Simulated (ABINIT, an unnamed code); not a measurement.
## SnS2 (Berndtite-2T): bands and cutoff in G0W0 with ABINIT

Aim: raise bands and screening cutoff together for SnS2 (Berndtite-2T) and follow gap and time.

Program: ABINIT 10.8.3. Level of theory: PBEsol and many-body steps on it, plane waves. Results are calculated unless marked as measured.

The database entry behind the starting cell differs from later determinations by our own check (c about 0.5 % short), so it need not match the best structure at ambient conditions.

## (1) The structure

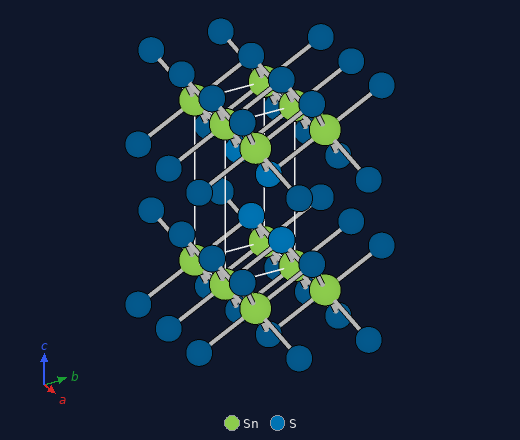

The cell as given, slightly off an axis (tin green, sulfur blue). 2×1×1 cells are drawn. Some periodic images of atoms are drawn too.

The cell and positions come from the Crystallography Open Database and are kept as given unless a step says otherwise.

## (2) Empty states on the mesh, 3×3×2 mesh, 237 bands

This step: ABINIT 10.8.3; DFT, PBEsol, plane waves, norm-conserving pseudopotentials.

The sums over transitions need many empty states on a uniform mesh; this step solves for them.

Input file run.abi:

```
acell 3*1.0 Angstrom
rprim 
  3.639000000016 -0.000000000004 0.000000000000
  -1.819500000005 3.151466444388 0.000000000000
  0.000000000000 0.000000000000 5.868000000000
ntypat 2
znucl 50 16
natom 3
typat 1 2 2
xred 
  0.000000000000 0.000000000000 0.000000000000
  0.333333333333 0.666666666667 0.250000000000
  0.666666666667 0.333333333333 0.750000000000
pp_dirpath "pseudos"
pseudos "Sn.upf, S.upf"
ecut 38
ngkpt 3 3 2
nshiftk 1
shiftk 0 0 0
kptopt 1
chksymbreak 0
iscf -2
irdden 1
istwfk *1
nband 237
nbdbuf 20
tolwfr 1e-09
nstep 60
prtvol 0
indata_prefix "in"
outdata_prefix "out"
tmpdata_prefix "tmp"
```

Run with:

```bash
$ OMP_NUM_THREADS=1 mpirun -n 4 abinit run.abi > log
```

Numbers of over 12 decimals in the logs are rounded to 6 here.

Output:

```text
.Version 10.8.3 of ABINIT. v10.8.2 released Aug 2026.

 Symmetries : space group P-3 m 1 (#164); Bravais hP (primitive hexag.)
[... echo of the input left out ...]
== DATASET  1 ==================================================================
-   mpi_nproc: 4, omp_nthreads: 1 (-1 if OMP is not activated)

--- !DatasetInfo
iteration_state: {dtset: 1, }
dimensions: {natom: 3, nkpt: 6, mband: 237, nsppol: 1, nspinor: 1, nspden: 1, mpw: 5155, }
cutoff_energies: {ecut:  38.0, pawecutdg:  -1.0, }
[...]
4.26023    4.26332    4.26332    4.28207    4.30076    4.30280    4.33303    4.33303
   4.33358    4.33358    4.35681    4.35684    4.35685    4.35697    4.36883    4.36883
   4.37253    4.38914    4.41586    4.41729    4.42065
 prteigrs : prtvol=0 or 1, do not print more k-points.

== END DATASET(S) ==============================================================
================================================================================

 -outvars: echo values of variables after computation  --------
            nband         237
             nkpt           6
          spgroup         164
 [... the other variables as echoed above ...]

 Calculation completed.
```

Elapsed: 1.9 min, on 4 MPI ranks of Arm Neoverse V1, shared host; peak memory 0.44 GiB; 7.5 min of CPU time.

Numbers from this step:

```
gap                                                           : 1.819 eV
k of the valence top                                          : 0, 0, 0
k of the conduction bottom                                    : 0.3333, 0, 0.5
least direct gap                                              : 1.859 eV
k points computed                                             : 6
lowest point of the top converged band, above the valence top : 109.3558 eV
```

On this mesh the gap is 1.819 eV.

The density comes from a self-consistent run that is not shown.

## (3) Screening, 3×3×2 mesh, 42 bands, screening to 76.2 eV

The RPA dielectric matrix is built and inverted for each q.

This step: RPA screening on PBEsol, plane waves, norm-conserving pseudopotentials.

Edit run.abi of step 2 so:

```diff
@@ -21,10 +21,11 @@
 chksymbreak 0
-iscf -2
-irdden 1
 istwfk *1
-nband 237
-nbdbuf 20
-tolwfr 1e-09
-nstep 60
-prtvol 0
+occopt 1
+irdwfk 1
+optdriver 3
+nband 42
+ecuteps 2.8
+inclvkb 2
+awtr 1
+symchi 1
 indata_prefix "in"
```

Output:

```text
.Version 10.8.3 of ABINIT. v10.8.2 released Aug 2026.

 Symmetries : space group P-3 m 1 (#164); Bravais hP (primitive hexag.)
[... echo of the input left out ...]
== DATASET  1 ==================================================================
-   mpi_nproc: 4, omp_nthreads: 1 (-1 if OMP is not activated)

--- !DatasetInfo
iteration_state: {dtset: 1, }
dimensions: {natom: 3, nkpt: 6, mband: 42, nsppol: 1, nspinor: 1, nspden: 1, mpw: 5155, }
cutoff_energies: {ecut:  38.0, pawecutdg:  -1.0, }
electrons: {nelect:   3.40000000E+01, charge:   0.00000000E+00, occopt:   1.00000000E+00, tsmear:   1.00000000E-02, }

 SCREENING: Calculation of the susceptibility and dielectric matrices

 Based on a program developped by R.W. Godby, V. Olevano, G. Onida, and L. Reining.
 Incorporated in ABINIT by V. Olevano, G.-M. Rignanese, and M. Torrent.
.Using double precision arithmetic ; gwpc =  8

[... cell and pseudopotentials left out ...]
--------------------------------------------------------------------------------

 ==== K-mesh for the wavefunctions ====
 Number of points in the irreducible wedge :     6
[... list of points left out ...]
 Together with 12 symmetry operations and time-reversal symmetry
 yields    18 points in the full Brillouin Zone.

 ==== Q-mesh for the screening function ====
 Number of points in the irreducible wedge :     6
[... list of points left out ...]
 Together with 12 symmetry operations and time-reversal symmetry
 yields    18 points in the full Brillouin Zone.

 setmesh: FFT mesh size selected  =    24x   24x   40
          total number of points  =        23040

 vcoul_init : cutoff-mode = AUXILIARY_FUNCTION
 q-points for optical limit:   1
     1)      0.000010    0.000020    0.000030

- screening: taking advantage of time-reversal symmetry
- Maximum band index for partially occupied states nbvw = 17
- Remaining bands to be divided among processors   nbcw = 25
- Number of bands treated by each node ~6

 Number of electrons calculated from density =   34.0000; Expected =   34.0000
 average of density, n =  0.074868
 r_s =    1.4719
 omega_plasma =   26.3939 [eV]

 calculating chi0 at frequencies [eV] :
  1    0.000000E+00    0.000000E+00
  2    0.000000E+00    2.639395E+01

--------------------------------------------------------------------------------
  q-point number  1        q = ( 0.000000, 0.000000, 0.000000) [r.l.u.]
--------------------------------------------------------------------------------
[... chi0 elements left out ...]
 For q-point:  0.000010 0.000020 0.000030
  dielectric constant =  11.8278
  dielectric constant without local fields =  13.7139

  Average fulfillment of the sum rule on Im[epsilon] for q-point    1 :     30.17  [%]
[... wings left out ...]
  q-point number  2        q = ( 0.333333, 0.000000, 0.000000) [r.l.u.]
--------------------------------------------------------------------------------
[... chi0 elements left out ...]
  Average fulfillment of the sum rule on Im[epsilon] for q-point    2 :     36.87  [%]

 [... 4 further q-points ...]
```

It took 7.1 s on 4 MPI ranks; peak memory 0.59 GiB; 28 s of CPU time.

Numbers from this step:

```yaml
eps_infinity_with_local_fields_on_this_mesh_along_the_program_s_q_direction: 11.83
the_same_without_local_fields: 13.71
plasma_frequency: 26.39 eV
plane_waves_in_the_screening_matrix: 99
```

Local fields lower ε∞ by 14 %. On a Γ-centred mesh this coarse the value itself is usually too large, while a short band sum pulls it down.

## (4) 42 bands, 76.2 eV

The self-energy is evaluated for the states that the input lists, and the levels follow from it, in one-shot runs by the linearised quasiparticle equation.

This step: G0W0 on PBEsol, plane waves, norm-conserving pseudopotentials.

Edit run.abi of step 3 so:

```diff
@@ -24,8 +24,17 @@
 irdwfk 1
-optdriver 3
+optdriver 4
 nband 42
+gwcalctyp 0
+ecutsigx 38
+symsigma 1
+nkptgw 2
+kptgw 
+  0.0000000000 0.0000000000 0.0000000000
+  0.3333333333 0.0000000000 0.5000000000
+bdgw 
+  15 19
+  16 19
 ecuteps 2.8
-inclvkb 2
-awtr 1
-symchi 1
+irdscr 1
+ppmodel 1
 indata_prefix "in"
```

Output:

```text
.Version 10.8.3 of ABINIT. v10.8.2 released Aug 2026.

 Symmetries : space group P-3 m 1 (#164); Bravais hP (primitive hexag.)
[... echo of the input left out ...]
== DATASET  1 ==================================================================
-   mpi_nproc: 4, omp_nthreads: 1 (-1 if OMP is not activated)

--- !DatasetInfo
iteration_state: {dtset: 1, }
dimensions: {natom: 3, nkpt: 6, mband: 42, nsppol: 1, nspinor: 1, nspden: 1, mpw: 5155, }
cutoff_energies: {ecut:  38.0, pawecutdg:  -1.0, }
electrons: {nelect:   3.40000000E+01, charge:   0.00000000E+00, occopt:   1.00000000E+00, tsmear:   1.00000000E-02, }

 SIGMA: Calculation of the GW corrections

 Based on a program developped by R.W. Godby, V. Olevano, G. Onida, and L. Reining.
 Incorporated in ABINIT by V. Olevano, G.-M. Rignanese, and M. Torrent.
.Using double precision arithmetic ; gwpc =  8

[... cell and pseudopotentials left out ...]
--------------------------------------------------------------------------------

 ==== K-mesh for the wavefunctions ====
 Number of points in the irreducible wedge :     6
[... list of points left out ...]
 Together with 12 symmetry operations and time-reversal symmetry
 yields    18 points in the full Brillouin Zone.

 ==== Q-mesh for screening function ====
 Number of points in the irreducible wedge :     6
[... list of points left out ...]
 Together with 12 symmetry operations and time-reversal symmetry
 yields    18 points in the full Brillouin Zone.

 vcoul_init : cutoff-mode = AUXILIARY_FUNCTION
 q-points for optical limit:   1
     1)      0.000010    0.000020    0.000030
 setmesh: FFT mesh size selected  =    36x   36x   64
          total number of points  =        82944

 Number of electrons calculated from density =   34.0000; Expected =   34.0000
 average of density, n =  0.074868
 r_s =    1.4719
 omega_plasma =   26.3939 [eV]

 === KS Band Gaps ===
  >>>> For spin  1
   Minimum direct gap =   1.8593 [eV], located at k-point      :   0.0000  0.0000  0.0000
   Fundamental gap    =   1.8187 [eV], Top of valence bands at :   0.0000  0.0000  0.0000
                                       Bottom of conduction at :   0.3333  0.0000  0.5000
 SIGMA fundamental parameters:
 PLASMON POLE MODEL  1
 number of plane-waves for SigmaX                 5155
 number of plane-waves for SigmaC and W             99
 number of plane-waves for wavefunctions          5155
 number of bands                                    42
 number of independent spin polarizations            1
 number of spinorial components                      1
 number of k-points in IBZ                           6
 number of q-points in IBZ                           6
 number of symmetry operations                      12
 number of k-points in BZ                           18
 number of q-points in BZ                           18
 number of frequencies for dSigma/dE                 9
 frequency step for dSigma/dE [eV]                0.25
 number of omega for Sigma on real axis              0
 max omega for Sigma on real axis  [eV]           0.00
 zcut for avoiding poles [eV]                     0.10

 EPSILON^-1 parameters (SCR file):
 dimension of the eps^-1 matrix on file             99
 dimension of the eps^-1 matrix used                99
 number of plane-waves for wavefunctions          5155
 number of bands                                    42
 number of q-points in IBZ                           6
 number of frequencies                               2
 number of real frequencies                          1
 number of imag frequencies                          1

 matrix elements of self-energy operator (all in [eV])

 Perturbative Calculation

--- !SelfEnergy_ee
iteration_state: {dtset: 1, }
kpoint     : [   0.000,    0.000,    0.000, ]
spin       : 1
KS_gap     :    1.859
QP_gap     :    2.949
Delta_QP_KS:    1.090
data: !SigmaeeData |
     Band     E0 <VxcDFT>   SigX SigC(E0)      Z dSigC/dE  Sig(E)    E-E0       E
       15   4.435 -13.574 -16.290   2.872   0.774  -0.291 -13.453   0.121   4.556
       16   4.435 -13.574 -16.290   2.872   0.774  -0.291 -13.453   0.121   4.556
       17   4.824 -13.400 -16.051   2.828   0.777  -0.288 -13.263   0.137   4.962
       18   6.683 -13.131  -8.840  -2.765   0.805  -0.243 -11.903   1.227   7.911
       19   8.331 -11.117  -6.266  -3.403   0.816  -0.226  -9.936   1.181   9.512

--- !SelfEnergy_ee
iteration_state: {dtset: 1, }
kpoint     : [   0.333,    0.000,    0.500, ]
spin       : 1
KS_gap     :    2.369
QP_gap     :    3.476
Delta_QP_KS:    1.107
data: !SigmaeeData |
     Band     E0 <VxcDFT>   SigX SigC(E0)      Z dSigC/dE  Sig(E)    E-E0       E
       16   3.724 -12.645 -15.550   2.926   0.776  -0.289 -12.629   0.017   3.741
       17   4.274 -13.273 -16.028   2.870   0.775  -0.290 -13.184   0.089   4.363
       18   6.643 -12.888  -8.910  -2.484   0.800  -0.250 -11.692   1.196   7.838
       19   9.670 -11.087  -6.245  -3.420   0.804  -0.243  -9.943   1.144  10.814

== END DATASET(S) ==============================================================
================================================================================

 -outvars: echo values of variables after computation  --------
           etotal      0.0000000000E+00
            nband          42
             nkpt           6
          spgroup         164
 [... the other variables as echoed above ...]

 Calculation completed.
```

Wall time 3.8 s (4 MPI ranks); peak memory 0.47 GiB.

This step gave:

```
G0W0 gap on the points computed              : 2.876 eV
starting gap on the mesh                     : 1.819 eV
k of the valence top                         : 0, 0, 0
k of the conduction bottom                   : 0.3333, 0, 0.5
Z at the valence top                         : 0.777
Z at the conduction bottom                   : 0.8
least direct G0W0 gap on the computed points : 2.949 eV
```

The gap on the mesh goes from 1.82 eV to 2.88 eV, a correction of +1.06 eV.

## (5) Screening, 3×3×2 mesh, 98 bands, screening to 141.5 eV

This step: RPA screening on PBEsol, plane waves, norm-conserving pseudopotentials.

Edit run.abi of step 4 so:

```diff
@@ -24,17 +24,8 @@
 irdwfk 1
-optdriver 4
-nband 42
-gwcalctyp 0
-ecutsigx 38
-symsigma 1
-nkptgw 2
-kptgw 
-  0.0000000000 0.0000000000 0.0000000000
-  0.3333333333 0.0000000000 0.5000000000
-bdgw 
-  15 19
-  16 19
-ecuteps 2.8
-irdscr 1
-ppmodel 1
+optdriver 3
+nband 98
+ecuteps 5.2
+inclvkb 2
+awtr 1
+symchi 1
 indata_prefix "in"
```

Output:

```text
.Version 10.8.3 of ABINIT. v10.8.2 released Aug 2026.

 Symmetries : space group P-3 m 1 (#164); Bravais hP (primitive hexag.)
[... echo of the input left out ...]
== DATASET  1 ==================================================================
-   mpi_nproc: 4, omp_nthreads: 1 (-1 if OMP is not activated)

--- !DatasetInfo
iteration_state: {dtset: 1, }
dimensions: {natom: 3, nkpt: 6, mband: 98, nsppol: 1, nspinor: 1, nspden: 1, mpw: 5155, }
cutoff_energies: {ecut:  38.0, pawecutdg:  -1.0, }
electrons: {nelect:   3.40000000E+01, charge:   0.00000000E+00, occopt:   1.00000000E+00, tsmear:   1.00000000E-02, }

 SCREENING: Calculation of the susceptibility and dielectric matrices

 Based on a program developped by R.W. Godby, V. Olevano, G. Onida, and L. Reining.
 Incorporated in ABINIT by V. Olevano, G.-M. Rignanese, and M. Torrent.
.Using double precision arithmetic ; gwpc =  8

[... cell and pseudopotentials left out ...]
--------------------------------------------------------------------------------

 ==== K-mesh for the wavefunctions ====
 Number of points in the irreducible wedge :     6
[... list of points left out ...]
 Together with 12 symmetry operations and time-reversal symmetry
 yields    18 points in the full Brillouin Zone.

 ==== Q-mesh for the screening function ====
 Number of points in the irreducible wedge :     6
[... list of points left out ...]
 Together with 12 symmetry operations and time-reversal symmetry
 yields    18 points in the full Brillouin Zone.

 setmesh: FFT mesh size selected  =    24x   24x   45
          total number of points  =        25920

 vcoul_init : cutoff-mode = AUXILIARY_FUNCTION
 q-points for optical limit:   1
     1)      0.000010    0.000020    0.000030

- screening: taking advantage of time-reversal symmetry
- Maximum band index for partially occupied states nbvw = 17
- Remaining bands to be divided among processors   nbcw = 81
- Number of bands treated by each node ~20

 Number of electrons calculated from density =   34.0000; Expected =   34.0000
 average of density, n =  0.074868
 r_s =    1.4719
 omega_plasma =   26.3939 [eV]

 calculating chi0 at frequencies [eV] :
  1    0.000000E+00    0.000000E+00
  2    0.000000E+00    2.639395E+01

--------------------------------------------------------------------------------
  q-point number  1        q = ( 0.000000, 0.000000, 0.000000) [r.l.u.]
--------------------------------------------------------------------------------
[... chi0 elements left out ...]
 For q-point:  0.000010 0.000020 0.000030
  dielectric constant =  11.8627
  dielectric constant without local fields =  13.7654

  Average fulfillment of the sum rule on Im[epsilon] for q-point    1 :     56.22  [%]
[... wings left out ...]
  q-point number  2        q = ( 0.333333, 0.000000, 0.000000) [r.l.u.]
--------------------------------------------------------------------------------
[... chi0 elements left out ...]
  Average fulfillment of the sum rule on Im[epsilon] for q-point    2 :     61.29  [%]

 [... 4 further q-points ...]
```

The job ended after 20 s (4 MPI ranks; peak memory 0.77 GiB).

This step gave:

```
ε∞ with local fields, on this mesh, along the program's q direction : 11.86
the same without local fields                                       : 13.77
plasma frequency                                                    : 26.39 eV
plane waves in the screening matrix                                 : 263
```

[end of part 1 of 2]

[Paths, hosts, dates, memory and timing lines, banners, echoed tables and standing remarks are left out of the program output.]

[Logs are printed without paths, hosts, clocks, repeated set-up lines and the standing remarks that a program may print on its own settings, such as how far it seeks lower states.]

[Runs of the session that timed out or met a known fault of the program may be left out.]

[Hosts, paths, dates, database ids (printed as entryN), source tags and the programs' standing remarks are cut or masked in the printed files.]

[G0W0 gaps are taken among the corrected bands and points alone; a level outside them can change the order at an edge.]

[Where the unnamed code stands beside ABINIT at settings called matched, ABINIT's density can come from a denser mesh and the files from another edition; pairs whose starting gaps differed by over 0.03 eV were left out, so agreement reads better than it is.]
